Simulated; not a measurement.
# Run report: LaP, single-point calculation

System: LaP (2 atoms in the cell).
Method: DFT, PBEsol, PAW with the program's default frozen-core files, fully relativistic files with spin-orbit coupling; levels and slopes on a fine mesh.

The structure derives from an entry of the Crystallography Open Database. It belongs to a series of runs on one base structure; here: spin-orbit coupling on, PAW files. Figures and captions count atoms from 1; the log counts them from 0 in places.

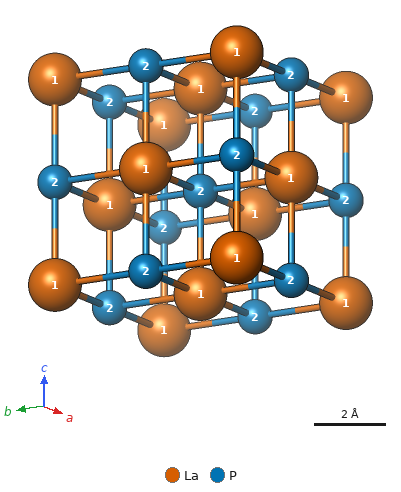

Fig. 1: The input geometry (ball-and-stick view of the cell 4 times as large as that of the calculation, set on its symmetry axes, seen at an oblique angle; atoms are numbered from 1 in the order of the input).

## The input
```yaml
crystal:
  lattice:
    - [0.0, 2.98924179808, 2.98924179808]
    - [2.98924179808, 0.0, 2.98924179808]
    - [2.98924179808, 2.98924179808, 0.0]
  atoms:
    - { symbol: La, position: [0.0, 0.0, 0.0] }
    - { symbol: P, position: [0.5, 0.5, 0.5] }
kpoints:
  mp_grid: { grid: [10, 10, 10] }
scf:
  occupations: { method: fermi_dirac, width: 0.05 }
hamiltonian:
  xc: pbesol
  pseudopotentials: { kind: paw_fr }
magnetization:
  noncollinear: true
  spin_orbit: true
output:
  forces: true
  stress: true
  eigenvalues: true
  eigenstates:
    nscf_kmesh: { grid: [12, 12, 12] }
    de_dk: true
    e_range: [-14, 14]
checkpoint:
  write: ck
  write_wavefunctions: false
```

Hardware: 1 thread of Arm Neoverse V2, 112 GiB of memory available, shared host.

Run as:
```bash
dft run input.yaml --threads 1 --pin off --max-ram 3072MiB --backend cpu --events-out ev --progress --plain --runs-dir out
```

## The program's output
```
Engine: dft, aarch64-unknown-linux-gnu
Pseudopotentials: kind: paw_fr
Pseudopotential: La, paw_fr, valence charge 11, recommended cutoff 420 eV (normal), La.paw#standard-fr
Pseudopotential: P, paw_fr, valence charge 5, recommended cutoff 420 eV (normal), P.paw#standard-fr
Functional definition: PBEsol
  exchange = pbesol_x
  correlation = pbesol_c
non-collinear run that drives no moment, with spin-orbit: no starting moment large enough to seed its density (crystal.atoms[].spin), no starting occupations that ask for one, no magnetisation constraint and no magnetic field, so the semilocal B_xc is pinned to zero
Crystal: 2 atoms, lattice volume = 53.421 Å³
Basis set: ecut = 420 eV, 1037 PW (Γ), exchange–correlation on 60×60×60 points (8 copies of the dense FFT grid, shifted against one another)
Bands: 24, of which v1, the nominal top of the filled ones, is band 16 counted from 1 (15 counted from 0)
Symmetry: 48 space group operations + 48 with time reversal
Magnetic group: BNS 225.117 (UNI 1619), of the structure as read, at distance tolerance 3.8e-5 Å
k-points: 47 of 1000
Projection manifold: j_resolved (fully-relativistic pseudo-atomic orbitals)
Non-local potential: La, projectors of the file, l = 0: 3, l = 1: 4, l = 2: 4, l = 3: 6
Non-local potential: P, projectors of the file, l = 0: 2, l = 1: 4, l = 2: 4
PAW form: soft (Blöchl's): semilocal exchange-correlation on the pseudo side does not see the compensation charge
PAW frozen core: La, regenerated for the run's functional, and the local potential with it (the file was generated under x = pbe(κ = 0.804, μ = 0.2195149727645171), c = pbe(β = 0.06672455060314922))
PAW frozen core: P, regenerated for the run's functional, and the local potential with it (the file was generated under x = pbe(κ = 0.804, μ = 0.2195149727645171), c = pbe(β = 0.06672455060314922))
PAW one-centre angular grid: La, 590 points (default); XC on 64 Gauss nodes
PAW one-centre angular grid: P, 110 points (default); XC on 64 Gauss nodes
Initial density: superposition of atomic densities (chi_scale 0.1, normalization cell, long waves kept (reshape's long-wave potential 0.00 eV rms))
Initial wavefunctions: pseudopotential atomic-orbital guess
Functional: x = pbesol(κ = 0.804, μ = 0.12345679012345678), c = pbesol(β = 0.046)
SCF iter   1: F=—  HF=-6909.690365 eV  |F-HF|=—  |Δ(HF+E_count)|=         —  Δρ=1.99e-2  dr2=2.50e-1  dr2_m=0.00e0 (ungated)  ethr=3.10e-3  |M|=0.00e0 ∫|m|=0.00e0 μB  |m|>n=0.0e0 m-floor=0.0e0 τ_xc=0.0e0  β_m=0.30  ⟨swp⟩=6.2  Hψ=3530  notcnv=0
preconditioner: auto → Kerker (q_TF=auto, 2.232 Å⁻¹)  [metal: Δε(μ)=0.033 eV  Ē_g=11.075 eV  σ=0.050 eV  W_gap=0.16  n_scr=14 (ndim 8)  ℏωp=19.0 eV  f_vac=0.000  D(μ)=0.21/eV (n_scr^D=0)]
spin=Noncollinear: Kerker preconditioning applied to the charge; magnetization (m_x, m_y, m_z) channels mix plain (no charge-response kernel on spin).
SCF iter   2: F=—  HF=-6909.669564 eV  |F-HF|=—  |Δ(HF+E_count)|=   2.08e-2  Δρ=1.55e-2  dr2=1.46e-1  dr2_m=0.00e0 (ungated)  ethr=1.56e-3  |M|=0.00e0 ∫|m|=0.00e0 μB  |m|>n=0.0e0 m-floor=0.0e0 τ_xc=0.0e0  β_m=0.65  ⟨swp⟩=2.0  Hψ=870  notcnv=0  defer=82
SCF iter   3: F=—  HF=-6909.651561 eV  |F-HF|=—  |Δ(HF+E_count)|=   1.80e-2  Δρ=2.43e-3  dr2=3.90e-3  dr2_m=0.00e0 (ungated)  ethr=9.09e-4  |M|=0.00e0 ∫|m|=0.00e0 μB  |m|>n=0.0e0 m-floor=0.0e0 τ_xc=0.0e0  β_m=0.82  ⟨swp⟩=3.6  Hψ=874  notcnv=0  defer=88
SCF iter   4: F=—  HF=-6909.651993 eV  |F-HF|=—  |Δ(HF+E_count)|=   4.31e-4  Δρ=5.26e-4  dr2=1.71e-4  dr2_m=0.00e0 (ungated)  ethr=2.44e-5  |M|=0.00e0 ∫|m|=0.00e0 μB  |m|>n=0.0e0 m-floor=0.0e0 τ_xc=0.0e0  β_m=0.91  ⟨swp⟩=2.6  Hψ=915  notcnv=0  defer=86
SCF iter   5: F=—  HF=-6909.652044 eV  |F-HF|=—  |Δ(HF+E_count)|=   5.12e-5  Δρ=1.75e-4  dr2=1.93e-5  dr2_m=0.00e0 (ungated)  ethr=1.07e-6  |M|=0.00e0 ∫|m|=0.00e0 μB  |m|>n=0.0e0 m-floor=0.0e0 τ_xc=0.0e0  β_m=0.96  ⟨swp⟩=2.6  Hψ=921  notcnv=0  defer=86
SCF iter   6: F=—  HF=-6909.652049 eV  |F-HF|=—  |Δ(HF+E_count)|=   5.34e-6  Δρ=2.78e-5  dr2=3.28e-7  dr2_m=0.00e0 (ungated)  ethr=1.21e-7  |M|=0.00e0 ∫|m|=0.00e0 μB  |m|>n=0.0e0 m-floor=0.0e0 τ_xc=0.0e0  β_m=0.98  ⟨swp⟩=2.7  Hψ=858  notcnv=0  defer=86
SCF iter   7: F=—  HF=-6909.652049 eV  |F-HF|=—  |Δ(HF+E_count)|=   1.01e-7  Δρ=4.59e-6  dr2=1.46e-8  dr2_m=0.00e0 (ungated)  ethr=2.05e-9  |M|=0.00e0 ∫|m|=0.00e0 μB  |m|>n=0.0e0 m-floor=0.0e0 τ_xc=0.0e0  β_m=0.99  ⟨swp⟩=2.6  Hψ=983  notcnv=0  defer=86
SCF iter   8: F=—  HF=-6909.652049 eV  |F-HF|=—  |Δ(HF+E_count)|=  8.38e-10  Δρ=6.78e-7  dr2=1.70e-10  dr2_m=0.00e0 (ungated)  ethr=9.13e-11  |M|=0.00e0 ∫|m|=0.00e0 μB  |m|>n=0.0e0 m-floor=0.0e0 τ_xc=0.0e0  β_m=0.96  ⟨swp⟩=2.4  Hψ=907  notcnv=0  defer=86
SCF iter   9: F=-6909.652049 eV  HF=-6909.652049 eV  |F-HF|=1.09e-11  |Δ(HF+E_count)|=  8.19e-11  Δρ=1.38e-7  dr2=4.49e-12  dr2_m=0.00e0 (ungated)  ethr=1.00e-12  |M|=0.00e0 ∫|m|=0.00e0 μB  |m|>n=0.0e0 m-floor=0.0e0 τ_xc=0.0e0  ⟨swp⟩=13.6  Hψ=3820  notcnv=0
SCF 1 converged in 9 iterations: F = -6909.652049 eV  dr2 = 4.49e-12
  greatest PAW one-centre occupation: 0.972 electrons in one spin orbital (limit 2), on the La atom at site 0 (counted from 0), in its partial waves of l = 0
NSCF: frozen V_eff on 72 k-points
SCF converged after 9 iterations
Magnetization: |M| = 0.0000 μB,  M = (+0.0000, +0.0000, +0.0000) μB
Absolute magnetization: 0.0000 μB (∫|m|)
  site 0: m = (+0.0000, +0.0000, +0.0000) μB, |m| = 0.0000 μB  (R = 1.23 Å)
  site 1: m = (+0.0000, +0.0000, +0.0000) μB, |m| = 0.0000 μB  (R = 1.23 Å)
Free energy (F): -6909.652049 eV
Harris-Foulkes:  -6909.652049 eV  (|F-HF|=1.09e-11)
Internal energy: -6909.650125 eV  (E = F + TS)
E sigma→0 (E₀):  -6909.651087 eV
Entropy (-TS):   -0.001924 eV (-0.962 meV/atom)
Fermi energy:    9.154416 eV
--- Per-component energies (eV) ---
  E_band       = -34.675137
  E_kinetic    = 262.082835
  E_local      = -383.657865  (includes V_loc(G=0)·N_el)
  E_nonlocal   = 131.463897
  E_hartree    = 118.576855
  E_xc         = -199.687506
  E_vxc        = -208.308835  (∫ρ·V_xc dr)
  E_paw        = -5888.147100  (= ΣΔE_a)
  E_vpaw       = -73.408881  (= ΣTr[D̂ρ^β])
  E_aug_tail   = 0.000003  (compensation charges beyond the density's cutoff)
  E_ewald      = -950.497808
  E_core_change = 0.216565  (= ΣΔE_core)
  E_smearing   = -0.001924  (= −TS)
  E_closure    = 0.000000  (closes the sum)
  Σ components = -6909.652049   (vs F -6909.652049, Δ=0.00e0)
--- Forces (eV/Å), atoms counted from 1 ---
  atom   1  La    -0.00000000     0.00000000    -0.00000000
  atom   2  P      0.00000000    -0.00000000     0.00000000
  max |Σ_I F_I| component: 3.39e-30 eV/Å
--- Stress (GPa, compression-positive) ---
       -0.056522      -0.000000      -0.000000
        0.000000      -0.056522       0.000000
       -0.000000      -0.000000      -0.056522
  P = ⅓ Tr σ = -0.0565 GPa (-0.565 kbar)
--- Band table (eV; the first three rows and the last of 47) ---
  k-point 0: bands = ["-22.4650", "-22.4650", "-7.7342", "-7.7342", "-5.2465", "-5.2465", "-5.2465", "-5.2465", "-0.0783", "-0.0783", "9.1705", "9.1705", "9.2704", "9.2704", "9.2704", "9.2704", "10.8418", "10.8418", "10.8418", "10.8418", "10.9310", "10.9310", "11.7867", "11.7867"]
  k-point 1: bands = ["-22.4597", "-22.4597", "-7.7565", "-7.7565", "-5.3167", "-5.3167", "-5.2525", "-5.2525", "0.0716", "0.0716", "8.7462", "8.7462", "8.9123", "8.9123", "8.9511", "8.9511", "10.8723", "10.8723", "10.9950", "10.9950", "11.0482", "11.0482", "11.9367", "11.9367"]
  k-point 2: bands = ["-22.4459", "-22.4459", "-7.8166", "-7.8166", "-5.4830", "-5.4830", "-5.2681", "-5.2681", "0.4603", "0.4603", "7.8162", "7.8162", "8.3416", "8.3416", "8.3661", "8.3661", "10.9396", "10.9396", "11.3457", "11.3457", "11.3816", "11.3816", "12.1211", "12.1211"]
  k-point 46: bands = ["-22.3921", "-22.3921", "-7.9963", "-7.9963", "-5.7033", "-5.7033", "-5.5998", "-5.5998", "0.7006", "0.7006", "7.5473", "7.5473", "8.0603", "8.0603", "8.2916", "8.2916", "10.8861", "10.8861", "11.7168", "11.7168", "12.0877", "12.0877", "12.2795", "12.2795"]
--- Fermi surface from the table of eigenstates, both spin states counted (twice the sheets' area in a run without spin) ---
  How far the three rows differ hints at the mesh's error and does not bound it.
  reading                E - E_F (eV)   area (Å⁻²)  resistivity times mean free path along x, y, z (Ω·m²), under one mean free path over the surface
  by tetrahedra                0.0264        0.685  4.4613e-14  4.4613e-14  4.4613e-14
  by the states' slopes       -0.0051        1.713  1.7849e-14  1.7849e-14  1.7849e-14
  on every second point  not read: on its mesh, or on one of the eight of every second point, the electrons fill whole bands (an insulator's do; a metal wants a denser output.eigenstates.nscf_kmesh)
```

## Results in brief

- outcome: converged
- space group (tolerance 0.01 Å): Fm-3m (225)
- electrons treated: 16
- free energy: −6909.6520 eV
- Fermi energy: 9.154 eV
- net moment of the cell: 0.00 μB
- integrated absolute moment: 0.00 μB
- pressure: −0.06 GPa
- largest force (length of the vector): under 0.001 eV/Å
- wall time: 36 s
- peak memory: 0.5 GiB
